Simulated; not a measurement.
## YB2Mo in space group Amm2: the states at the Fermi level

```
CELL_PARAMETERS angstrom
3.14219 0.00000 0.00000
0.00000 1.67268 5.11192
0.00000 -1.67268 5.11192
ATOMIC_POSITIONS crystal
Y 0.00000 0.15719 0.15719
B 0.50000 0.52330 0.52330
B 0.00000 0.44074 0.44074
Mo 0.50000 0.87876 0.87876
```

These are results of an electronic-structure code, DFT LDA, scalar-relativistic, plane waves, PAW; levels and slopes on a dense k mesh at the converged density, not measurements. No spin polarisation. k mesh for the levels: 20×18×18. Cell and positions as given, without relaxation (residual pressure −10 GPa, largest force 0.3 eV/Å). The cell comes from a database of computed structures, not from a measurement.

Part 1: The sheets

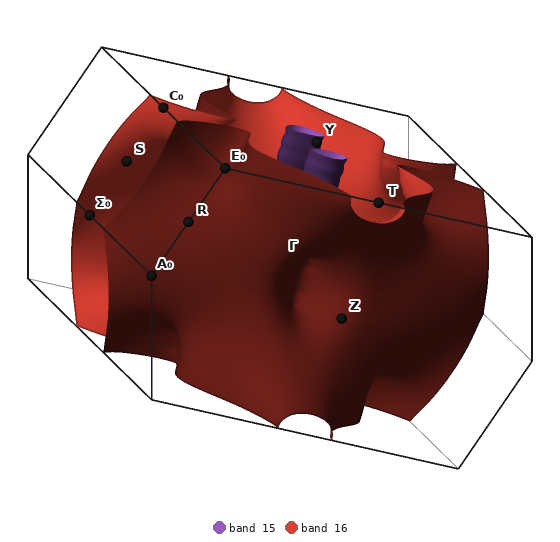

Fermi surface of this crystal. Each colour is one band. The brighter face of a sheet looks towards empty states.

Question: What does each sheet look like, and where are the electron and hole pockets?

Answer: Two bands cross the Fermi level.

Band 15: one hole pocket centred at Γ (2.6 % of the zone) and two hole pockets on the T–Y line (each 0.20 % of the zone).
Band 16: an open sheet between a empty part that runs through the repeated zones in all directions and a filled one that does so in two.
A pocket cut by a face of the zone is counted once with the part on the opposite face.

Part 2: Weight on the atoms

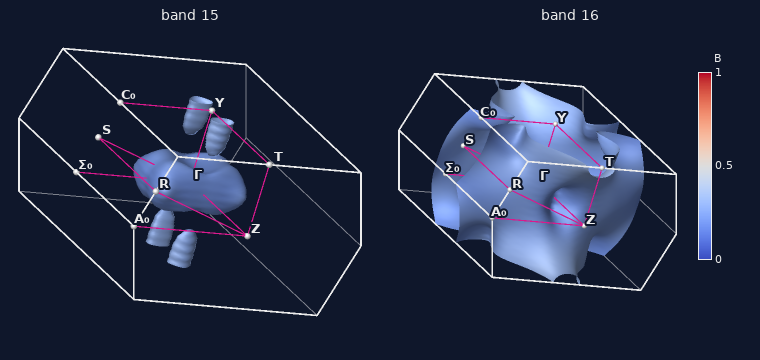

Fermi surface of this crystal, coloured by the weight of the states on B (Voronoi cells).

Question: On which elements do the states at the Fermi level lie?

Answer: Band 15: Mo (41 %), Y (34 %) and B (25 %). Band 16: Mo (46 %), Y (29 %) and B (25 %).

Part 3: Cuts and bands

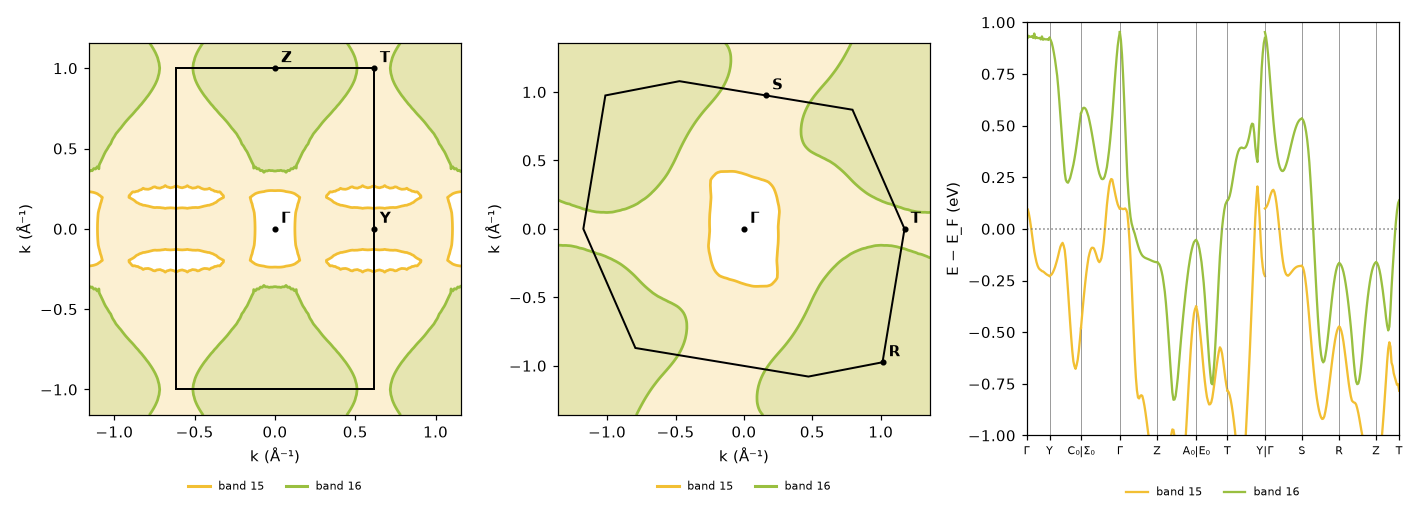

This crystal: cuts through the Fermi surface in the plane through Γ, Y and T and the plane through Γ, T and S, filled states shaded, and the bands that cross the Fermi level.

Question: For each band, read its level at the labelled points (eV from the Fermi level).

Answer:
| band | Γ | Y | T | Z | S | R |
| --- | --- | --- | --- | --- | --- | --- |
| band 15 | +0.10 | −0.23 | −0.78 | below | −0.18 | −0.47 |
| band 16 | +0.95 | +0.93 | +0.14 | −0.16 | +0.53 | −0.17 |

Negative values are filled states; "above" and "below" lie outside the plotted window.

Spin-orbit coupling is left out; with Y and Mo it can split, shift or remove sheets. The mesh is coarse (steps of 0.11 Å⁻¹). Necks and pockets thinner than about two mesh steps aren't resolved, so separate pockets may in truth be joined.

The run (self-consistency and the dense mesh) took 2.2 min on 1 thread of Arm Neoverse V1, on a shared host, peak memory 0.79 GiB.
